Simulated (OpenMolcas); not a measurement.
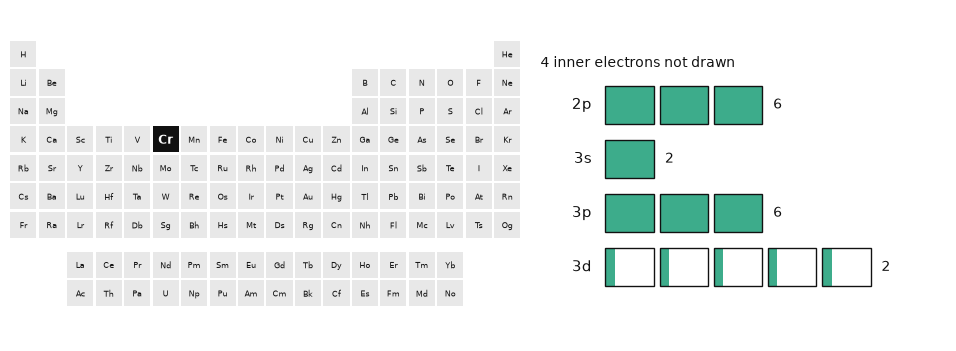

Fig. 1: Left, the place of chromium in the periodic table; right, the outer shells of the leading configuration of the lowest level: a box for each of the 2l + 1 orbitals, shaded by the share of the shell that is filled, with the electron count at the right.

Multiconfigurational calculation, with input and output: Cr⁴⁺

- system: Cr⁴⁺, among 6 point charges of −1.5 e at 1.9 Å, tetragonal octahedron (D4h), axial distortion 1.1, whose field is part of the energies.
- method: state-averaged CASSCF, active space 2 electrons in the shell 3d, basis ANO-RCC-VDZP, DKH2 scalar Hamiltonian, spin-orbit coupling by RASSI with atomic mean-field integrals (OpenMolcas)

**Input**
```
&GATEWAY
Coord
1

Cr 0.0 0.0 0.0
Basis=ANO-RCC-VDZP
Group=XYZ
NoMove
AngMom=0.0 0.0 0.0
AMFI
XField
3 Angstrom 0
1.900000 0.000000 0.000000 -1.500000
0.000000 1.900000 0.000000 -1.500000
0.000000 0.000000 2.090000 -1.500000
&SEWARD
&RASSCF
FileOrb=start.orb
Symmetry=1
Spin=3
nActEl=2 0 0
Inactive=3 6
Ras2=5 0
CIRoot=10 10 1
SDav=10
CIMx=300
Iter=120 100
PrWF=0.3
OrbListing=Nothing
MaxOrb=0
>>> COPY $Project.JobIph JOB001
&RASSCF
FileOrb=start.orb
Symmetry=1
Spin=1
nActEl=2 0 0
Inactive=3 6
Ras2=5 0
CIRoot=15 15 1
SDav=15
CIMx=300
Iter=120 100
PrWF=0.3
OrbListing=Nothing
MaxOrb=0
>>> COPY $Project.JobIph JOB002
&RASSI
NrOfJobIphs=2 10 15
1 2 3 4 5 6 7 8 9 10
1 2 3 4 5 6 7 8 9 10 11 12 13 14 15
IphNames
JOB001
JOB002
EJob
SpinOrbit
DIPRint=1.0
SOCoupling=1000.0
Subsets=2
Property=9
'ANGMOM' 1 'ANGMOM' 2 'ANGMOM' 3 'MLTPL  1' 1 'MLTPL  1' 2 'MLTPL  1' 3
'AMFI' 1 'AMFI' 2 'AMFI' 3
SOProperty=3
'ANGMOM' 1 'ANGMOM' 2 'ANGMOM' 3
```

The file start.orb holds starting orbitals from an earlier step. A driver script formed the levels outside the program, from RASSI's spin-orbit matrix and the active-space energies, averaged over the components of each term or state.

Command:
```bash
OMP_NUM_THREADS=1 MOLCAS_MEM=1689 MOLCAS_PROJECT=a pymolcas a.inp > a.log  # once for each step of the input, in one work folder
```

**The program's output (extracts)**
```
--- SEWARD ---
Basis set label: CR.ANO-RCC...5S4P2D1F.

      Electronic valence basis set:
      ------------------
      Associated Effective Charge  24.000000 au
      Associated Actual Charge     24.000000 au
      Nuclear Model: Point charge

      Shell  nPrim  nBasis  Cartesian Spherical Contaminant
         s      21       5        X
         p      15       4        X
         d      10       2                 X
         f       6       1                 X
                  Relativistic Douglas-Kroll-Hess integrals:
                    - DKH order of Hamiltonian: 2
                    - DKH order of Properties : 0
                  Atomic mean-field integrals
--- RASSCF ---
Wave function specifications:
      -----------------------------

      Number of closed shell electrons          18
      Number of electrons in active shells       2
      Max number of holes in RAS1 space          0
      Max nr of electrons in RAS3 space          0
      Number of inactive orbitals                9
      Number of active orbitals                  5
      Number of secondary orbitals              20
      Spin quantum number                      1.0
      State symmetry                             1
Orbital specifications:
      -----------------------

      Symmetry species                           1   2
                                                ag  au
      Frozen orbitals                            0   0
      Inactive orbitals                          3   6
      Active orbitals                            5   0
      RAS1 orbitals                              0   0
      RAS2 orbitals                              5   0
      RAS3 orbitals                              0   0
      Secondary orbitals                         7  13
      Deleted orbitals                           0   0
      Number of basis functions                 15  19
      Number of CSFs                            10
      Number of root(s) required                10
      Iter CI   SX   CI       RASSCF       Energy    max ROT     max BLB   max BLB  Level Ln srch  Step   QN
          iter iter root      energy       change     param      element    value   shift minimum  type update
 Nr of preliminary CI iterations:   1
      Total energies have been shifted. Add                -1000.00 au
        1   1    7    0   -55.25082346    0.00E+00  -2.99E-01*   4  10 2 -5.98E-01*  0.00   0.00    SX    NO
        2   1    5    0   -55.68339692   -4.33E-01* -3.35E-02    6  12 2  1.79E-01*  0.08   0.00    SX    NO
        3   1    5    0   -55.69501963   -1.16E-02* -2.41E-02    4  10 2 -2.68E-02*  0.01   0.00    SX    NO
        4   1    5    0   -55.69596592   -9.46E-04* -9.54E-03    6  12 2  1.41E-02*  0.04   0.00    SX    NO
        5   1    5    0   -55.69613173   -1.66E-04* -2.78E-03    4  10 2 -5.58E-03*  0.03   0.71    QN   YES
        6   1    4    0   -55.69616706   -3.53E-05*  8.72E-04    6   9 1 -1.79E-04*  0.03   1.00    QN   YES
        7   1    4    0   -55.69616711   -4.67E-08*  3.72E-04    6   9 1  1.36E-04*  0.03   0.57    LS   YES
        8   1    3    0   -55.69616717   -5.82E-08* -5.28E-06    2  11 2  1.00E-05   0.03   1.00    QN   YES
        9   1    2    0   -55.69616717   -1.15E-10   1.80E-07    6  12 2  1.28E-06   0.03   1.04    QN   YES
      Convergence after  9 iterations
       10   1    2    0   -55.69616717    0.00E+00   1.80E-07    6  12 2  1.41E-07   0.03   1.04    QN   YES
      Natural orbitals and occupation numbers for root  1
      sym 1:   0.123961   0.876039  -0.000000   0.876039   0.123961
      Natural orbitals and occupation numbers for root  2
      sym 1:   0.861200   0.138800   0.138800   0.861200  -0.000000
      Natural orbitals and occupation numbers for root  3
      sym 1:   0.861200   0.861200   0.138800   0.138800  -0.000000
::    RASSCF root number  1 Total energy:  -1055.73213717
::    RASSCF root number  2 Total energy:  -1055.72945412
::    RASSCF root number  3 Total energy:  -1055.72945412
::    RASSCF root number  4 Total energy:  -1055.72142730
::    RASSCF root number  5 Total energy:  -1055.71886512
::    RASSCF root number  6 Total energy:  -1055.71886512
::    RASSCF root number  7 Total energy:  -1055.70751673
::    RASSCF root number  8 Total energy:  -1055.63863499
::    RASSCF root number  9 Total energy:  -1055.63863499
::    RASSCF root number 10 Total energy:  -1055.62668201
--- RASSCF ---
Wave function specifications:
      -----------------------------

      Number of closed shell electrons          18
      Number of electrons in active shells       2
      Max number of holes in RAS1 space          0
      Max nr of electrons in RAS3 space          0
      Number of inactive orbitals                9
      Number of active orbitals                  5
      Number of secondary orbitals              20
      Spin quantum number                      0.0
      State symmetry                             1
Orbital specifications:
      -----------------------

      Symmetry species                           1   2
                                                ag  au
      Frozen orbitals                            0   0
      Inactive orbitals                          3   6
      Active orbitals                            5   0
      RAS1 orbitals                              0   0
      RAS2 orbitals                              5   0
      RAS3 orbitals                              0   0
      Secondary orbitals                         7  13
      Deleted orbitals                           0   0
      Number of basis functions                 15  19
      Number of CSFs                            15
      Number of root(s) required                15
      Iter CI   SX   CI       RASSCF       Energy    max ROT     max BLB   max BLB  Level Ln srch  Step   QN
          iter iter root      energy       change     param      element    value   shift minimum  type update
 Nr of preliminary CI iterations:   1
      Total energies have been shifted. Add                -1000.00 au
        1   1    5    0   -55.61119490    0.00E+00   1.60E-02    8  15 1 -8.46E-03*  0.03   0.00    SX    NO
        2   1    5    0   -55.61175182   -5.57E-04* -4.40E-03    6  10 2 -8.64E-03*  0.01   0.00    SX    NO
        3   1    5    0   -55.61180299   -5.12E-05*  1.99E-03    6  10 2  3.13E-03*  0.02   0.00    SX    NO
        4   1    4    0   -55.61181177   -8.78E-06* -8.19E-04    6  10 2 -1.33E-03*  0.02   0.00    SX    NO
        5   1    4    0   -55.61181330   -1.53E-06* -3.05E-04    6  10 2  5.51E-04*  0.02   0.70    QN   YES
        6   1    3    0   -55.61181364   -3.39E-07* -6.43E-05    6   9 1  1.34E-05   0.02   1.00    QN   YES
        7   1    3    0   -55.61181364   -4.06E-10  -2.39E-05    6   9 1 -7.94E-06   0.02   0.62    QN   YES
      Convergence after  7 iterations
        8   1    3    0   -55.61181364   -2.35E-10  -2.39E-05    3  10 1 -2.68E-08   0.02   0.62    QN   YES
      Natural orbitals and occupation numbers for root  1
      sym 1:   0.632289  -0.000000   0.367711   0.367711   0.632289
      Natural orbitals and occupation numbers for root  2
      sym 1:  -0.000000   0.286233   0.713767   0.713767   0.286233
      Natural orbitals and occupation numbers for root  3
      sym 1:   0.713767   0.286233  -0.000000   0.713767   0.286233
::    RASSCF root number  1 Total energy:  -1055.65644409
::    RASSCF root number  2 Total energy:  -1055.65258181
::    RASSCF root number  3 Total energy:  -1055.65258181
::    RASSCF root number  4 Total energy:  -1055.65217397
::    RASSCF root number  5 Total energy:  -1055.64704014
::    RASSCF root number  6 Total energy:  -1055.61599689
::    RASSCF root number  7 Total energy:  -1055.61588206
::    RASSCF root number  8 Total energy:  -1055.61588206
::    RASSCF root number  9 Total energy:  -1055.61408727
::    RASSCF root number 10 Total energy:  -1055.60785341
::    RASSCF root number 11 Total energy:  -1055.60785341
::    RASSCF root number 12 Total energy:  -1055.60529056
::    RASSCF root number 13 Total energy:  -1055.59634602
::    RASSCF root number 14 Total energy:  -1055.59460261
::    RASSCF root number 15 Total energy:  -1055.44258857
--- RASSI ---
SPIN-FREE ENERGIES:
  (Shifted by EMIN (a.u.) =      -1055.7321371722)

 SF State       Relative EMIN(au)   Rel lowest level(eV)    D:o, cm**(-1)      L_eff

     1             0.0000000000        0.0000000000              0.0000         3.0
     2             0.0026830550        0.0730096469            588.8625         3.0
     3             0.0026830550        0.0730096469            588.8625         3.0
     4             0.0107098685        0.2914303685           2350.5444         3.0
     5             0.0132720560        0.3611510424           2912.8796         3.0
     6             0.0132720560        0.3611510424           2912.8796         3.0
     7             0.0246204432        0.6699563907           5403.5627         3.0
    11             0.0756930846        2.0597137611          16612.7118         2.1
    12             0.0795553613        2.1648116647          17460.3836         2.1
    13             0.0795553613        2.1648116647          17460.3836         2.1
    14             0.0799631973        2.1759094471          17549.8932         2.3
    15             0.0850970332        2.3156082398          18676.6400         2.2
     8             0.0935021799        2.5443239327          20521.3565         1.0
     9             0.0935021799        2.5443239327          20521.3565         1.0
    10             0.1054551649        2.8695812247          23144.7334         1.0
    16             0.1161402832        3.1603381058          25489.8458         3.9
    17             0.1162551121        3.1634627578          25515.0479         4.0
    18             0.1162551121        3.1634627578          25515.0479         4.0
    19             0.1180499012        3.2123014587          25908.9586         4.0
    20             0.1242837659        3.3819335579          27277.1337         4.0
    21             0.1242837659        3.3819335579          27277.1337         4.0
    22             0.1268466170        3.4516722897          27839.6145         3.8
    23             0.1357911521        3.6950654886          29802.7130         4.0
    24             0.1375345610        3.7425060622          30185.3471         3.9
    25             0.2895486051        7.8790189291          63548.5734         0.2
     Dipole printing threshold changed to   1.00000000E+00
Eigenvalues of complex Hamiltonian:
   -----------------------------------
  (Shifted by EMIN (a.u.) =      -1055.7321371722)

 SO State       Relative EMIN(au)   Rel lowest level(eV)    D:o, cm**(-1)     J-value

     1            -0.0013477581        0.0000000000              0.0000         2.4
     2            -0.0007800156        0.0154490598            124.6051         2.6
     3            -0.0007800156        0.0154490598            124.6051         2.6
     4             0.0013878626        0.0744400322            600.3994         1.8
     5             0.0019199223        0.0889181119            717.1729         2.3
     6             0.0029872589        0.1179618224            951.4263         2.6
     7             0.0029924939        0.1181042735            952.5752         2.9
     8             0.0029924939        0.1181042735            952.5752         2.9
     9             0.0041193108        0.1487665224           1199.8829         3.4
    10             0.0107872964        0.3302116538           2663.3366         2.7
    11             0.0107872964        0.3302116538           2663.3366         2.7
    12             0.0110791069        0.3381522222           2727.3816         2.9
    13             0.0120286068        0.3639894301           2935.7727         2.1
    14             0.0125798552        0.3789896650           3056.7578         2.7
    15             0.0132022301        0.3959253484           3193.3533         2.4
    16             0.0132022301        0.3959253484           3193.3533         2.4
    17             0.0144801185        0.4306984635           3473.8174         2.1
    18             0.0146132291        0.4343205873           3503.0318         2.2
    19             0.0249580722        0.7158181079           5773.4624         2.7
    20             0.0249580722        0.7158181079           5773.4624         2.7
    21             0.0249752070        0.7162843699           5777.2231         3.0
    22             0.0755671913        2.0929623944          16880.8802         1.2
    23             0.0793847763        2.1968441769          17718.7432         1.8
    24             0.0793847763        2.1968441769          17718.7432         1.8
    25             0.0797061179        2.2055883254          17789.2695         1.5
    26             0.0847970340        2.3441192104          18906.5965         2.0
    27             0.0927352317        2.5601285750          20648.8295         1.0
    28             0.0927600648        2.5608043179          20654.2797         0.8
    29             0.0936090218        2.5839056150          20840.6043         1.2
    30             0.0936090218        2.5839056150          20840.6043         1.2
    31             0.0944793499        2.6075884489          21031.6192         1.0
    32             0.0945682806        2.6100083746          21051.1372         1.0
    33             0.1055929430        2.9100047217          23470.7709         1.4
    34             0.1055929430        2.9100047217          23470.7709         1.4
    35             0.1057068177        2.9131034118          23495.7636         1.7
    36             0.1161766290        3.1980014910          25793.6215         3.5
    37             0.1162783604        3.2007697427          25815.9490         3.7
    38             0.1162783604        3.2007697427          25815.9490         3.7
    39             0.1180764281        3.2496976576          26210.5792         4.0
    40             0.1243118284        3.4193715438          27579.0914         3.0
    41             0.1243118284        3.4193715438          27579.0914         3.0
Weights of the five most important spin-orbit-free states for each spin-orbit state.

 SO State  Total energy (au)           Spin-free states, spin, and weights
 -------------------------------------------------------------------------------------------------------
    1        -0.001348       1 1.0  0.7790    3 1.0  0.1000    2 1.0  0.1000    5 1.0  0.0102    6 1.0  0.0102
    2        -0.000780       1 1.0  0.8229    3 1.0  0.0899    2 1.0  0.0764    5 1.0  0.0044    4 1.0  0.0035
    3        -0.000780       1 1.0  0.8229    2 1.0  0.0899    3 1.0  0.0764    6 1.0  0.0044    4 1.0  0.0035
    4         0.001388       2 1.0  0.4649    3 1.0  0.4649    4 1.0  0.0512    5 1.0  0.0092    6 1.0  0.0092
    5         0.001920       3 1.0  0.4890    2 1.0  0.4890    6 1.0  0.0109    5 1.0  0.0109   11 0.0  0.0002
    6         0.002987       2 1.0  0.4911    3 1.0  0.4911    5 1.0  0.0089    6 1.0  0.0089   23 0.0  0.0000
    7         0.002992       3 1.0  0.7959    1 1.0  0.1679    4 1.0  0.0336    5 1.0  0.0018    7 1.0  0.0006
    8         0.002992       2 1.0  0.7959    1 1.0  0.1679    4 1.0  0.0336    6 1.0  0.0018    7 1.0  0.0006
    9         0.004119       3 1.0  0.3932    2 1.0  0.3932    1 1.0  0.2103    6 1.0  0.0016    5 1.0  0.0016
   10         0.010787       4 1.0  0.9368    2 1.0  0.0184    3 1.0  0.0184    7 1.0  0.0138    6 1.0  0.0060
   11         0.010787       4 1.0  0.9368    3 1.0  0.0184    2 1.0  0.0184    7 1.0  0.0138    5 1.0  0.0060
   12         0.011079       4 1.0  0.8794    6 1.0  0.0444    5 1.0  0.0444    3 1.0  0.0159    2 1.0  0.0159
```

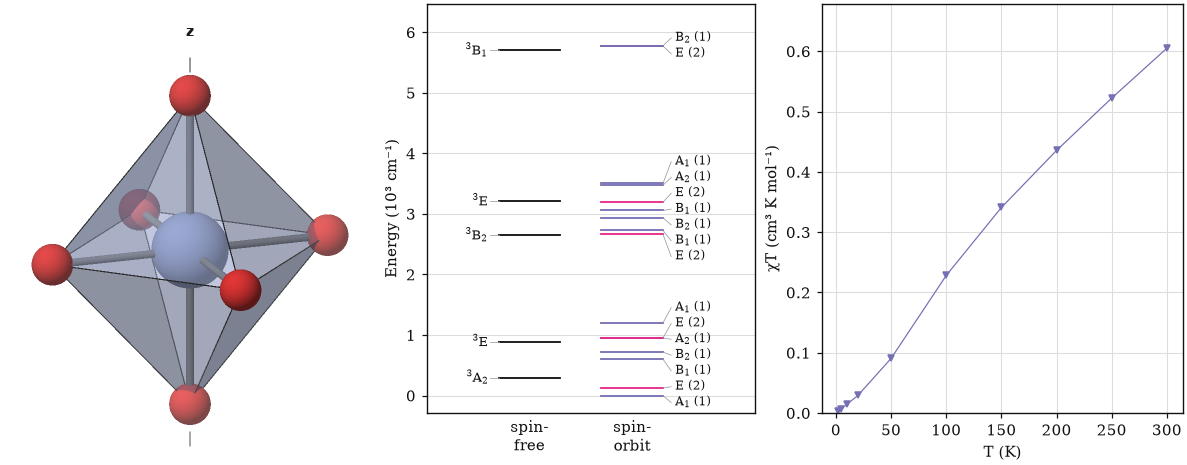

Fig. 2: Cr⁴⁺ (3d²) among 6 point charges of −1.5 e at 1.9 Å, arranged as: tetragonal octahedron (D4h), axial distortion 1.1, with its levels and susceptibility. Labels give the representation in O, Td, D4 or D3 as the site allows (double group for half-integer spin) where it could be assigned and, in brackets, the degeneracy; spin-free states, where drawn, share the zero of the spin-orbit levels. Powder susceptibility by Van Vleck's formula. The ground level is A₁, non-degenerate, 100 % from states of spin multiplicity 3. The next level lies at 125 cm⁻¹ (E). The lowest spin-free state is ³A₂, from the free-ion F term; of the same spin there follow at 589 cm⁻¹ (³E), 2,350 cm⁻¹ (³B₂) and 2,910 cm⁻¹ (³E) above it. χT is close to 0 cm³ K mol⁻¹ at 2 K and 0.605 at 300 K, an effective moment of 2.20 μB.

**Summary**

- outcome: converged
- energy of the lowest spin-free term: −1055.73214 hartree
- energy of the lowest spin-orbit level: −1055.73348 hartree
- largest spread among components of a term: 0.0 cm⁻¹
- hardware: 1 thread of Arm Neoverse V1, 24 GiB of memory available, shared host
- wall time: 5 s

**Notes**

Without dynamic correlation the splittings between terms come out too large, often by 20 to 50 %. To bear in mind: point charges lack covalency, field too small at true ligand charges.
